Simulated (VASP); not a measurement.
## V2CuS4: pressure against volume, fitted and tested on a withheld row

System: V2CuS4, 4 V, 2 Cu and 8 S in the cell, space group Fd-3m. From the study “V2CuS4 with PBEsol + U: from relaxation to properties”.

Method: PBEsol, DFT+U (Cu d 5 eV, V d 4 eV), spin-polarised from a ferromagnetic start; plane waves and PAW (V_sv, Cu, S) (VASP 6.6.1). Settings shared by all rows: PAW datasets (V_sv, Cu, S), PAW release PBE 64, 4×4×4 k-mesh, ENCUT 400 eV, ISMEAR 0, SIGMA 0.05 eV, starting moments on Cu, S and V, summing to 5.65 μB. The run is spin-polarised, with a total moment of 6.04 μB a cell. Only the typed magnetic starts were tried, so the magnetic ground state may differ and with it the other results. No search among competing phases was made, and a listed structure need not be the one stable at ambient conditions. All values are for a static lattice at zero temperature.

Each row is one run; the cell is scaled evenly and the fractional positions agree within 0.0002.

Results; the value marked ? is withheld:

```csv
volume (Å³/atom),pressure (GPa)
16.048,7.41
16.39,4.66
16.731,2.20
17.072,0.01
17.414,-2.01
17.755,-3.79
18.097,?
```

What pressure should the row at volume = 18.097 Å³/atom hold? Fit a suitable law to the other rows.

**Law.** The bulk modulus is B = −dP/d ln V, and it changes with volume, so the pressure is fitted as a parabola in u = ln(V/17.072). In symbols, P = c0 + c1 u + c2 u², with pressure in GPa.

**Fit.** Least squares on 6 rows gives c0 = -0.010736, c1 = -105.38 and c2 = 233.5.

```csv
volume (Å³/atom),u,computed,fit,computed − fit
16.048,-0.061855,7.41,7.401,0.009
16.39,-0.040768,4.66,4.674,-0.014
16.731,-0.020176,2.20,2.211,-0.011
17.072,0,0.01,-0.011,0.021
17.414,0.019835,-2.01,-2.009,-0.001
17.755,0.039227,-3.79,-3.785,-0.005
```

At V = 17.072, where u = 0, the slope gives B = −dP/d ln V = 105 GPa. The fit crosses zero pressure at u = -1.0e-4, V = 17.07 Å³/atom.

The printed pressures lie about 0.52 GPa under −dE/dV of the same runs, a sign of an unconverged basis, so the zero of this fit need not be the minimum of the energy.

**Prediction.** At volume = 18.097 Å³/atom, u = 0.058306, so the law predicts -5.361 GPa. The computed value is -5.37 GPa, 0.009 below the prediction (0.2 % of it). The row lies beyond the fitted rows, so this is an extrapolation. The miss is smaller than the rms residual of the fit, 0.012.

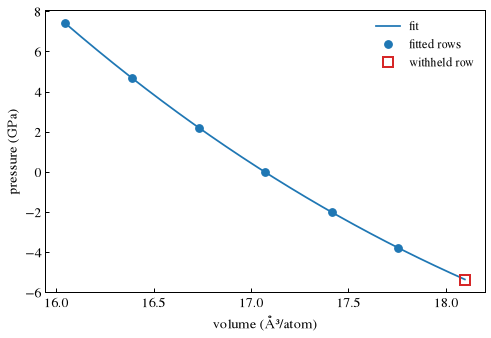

The rows, the fitted law and the withheld row.

Wall times in the study that this comes from, which may hold more runs than are used here (VASP, SCF, PBEsol+U, spin-polarised, V2CuS4, 14 atoms, k-mesh 4×4×4, cutoff 400 eV): 7 runs, 48 to 57 s each, on 8 MPI ranks of Intel Xeon 6975P-C (Granite Rapids), shared host.

[Lines on the potential files, build, host, timing and source positions are cut from VASP's logs without a mark.]

[Logs are printed without paths, hosts, clocks, repeated set-up lines and the standing remarks that a program may print on its own settings, such as how far it seeks lower states.]

[Hosts, paths, dates, database ids (printed as entryN), source tags and the programs' standing remarks are cut or masked in the printed files.]

[A measured line is paired with the nearest computed mode of its activity, which favours agreement.]

[In band tables of VASP the shares of atoms and orbitals are scaled to a sum of 1 inside the atoms' spheres.]
